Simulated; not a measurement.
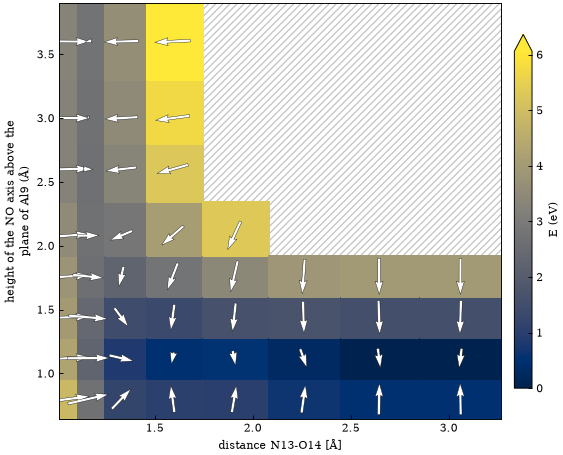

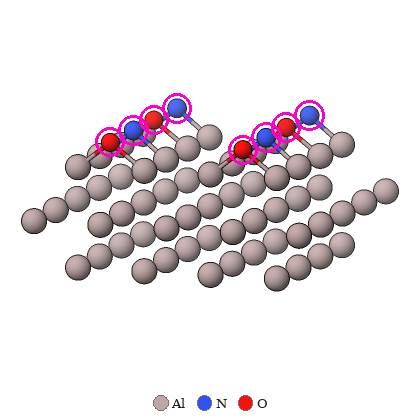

Energy landscape of NO on an Al(100) slab cut from the Fm-3m phase, its upper half relaxed before the scan (12 atoms of substrate and one adsorbate in a 2 × 2 cell). NO lies flat over one site of a rigid substrate while its bond length and height are varied; it sits over a hollow of the top layer over the deeper atom Al8, heights counted from the top plane, its axis along the first surface vector. First axis: distance N13-O14. Second axis: height of the NO axis above the plane of Al9. The grid has 8 × 8 points. At 15 points there is no value (left out: too close to the surface, or the stretched molecule far from it). Points are written as (first, second). All energies are given in eV relative to the lowest grid point. Energies and slopes of some neighbouring points disagree (a jump in structure or state, or too coarse a mesh). The calculation used DFT PBE, scalar-relativistic, plane waves, PAW. Settings: cutoff 420 eV, k-mesh 5×5×1, gaussian smearing 0.1 eV, spin-polarised.

In the figure: one coloured cell a grid point, arrows along the force (downhill), their lengths compressed, one colour for all values above the top of the scale, hatched blanks where no value was computed. The second picture is the structure at the lowest point; rings mark the moved atoms.

**Where are the lowest and the highest points?**

The lowest grid point is at (3.060 Å, 1.12 Å). It lies on the edge of the grid, but the force there points inwards, so the minimum lies inside the range. Some other grid points that lie below all their computed neighbours, which need not make them true minima: (1.591 Å, 1.12 Å) (0.49 eV higher); (1.160 Å, 2.60 Å) (2.66 eV higher). The highest grid point, (1.591 Å, 3.60 Å), lies 6.06 eV above the lowest.

The whole map (49 points run) took 19 min on 4 threads of Intel(R) Xeon(R) Platinum 8375C CPU @ 2.90GHz (Ice Lake), on a shared host.
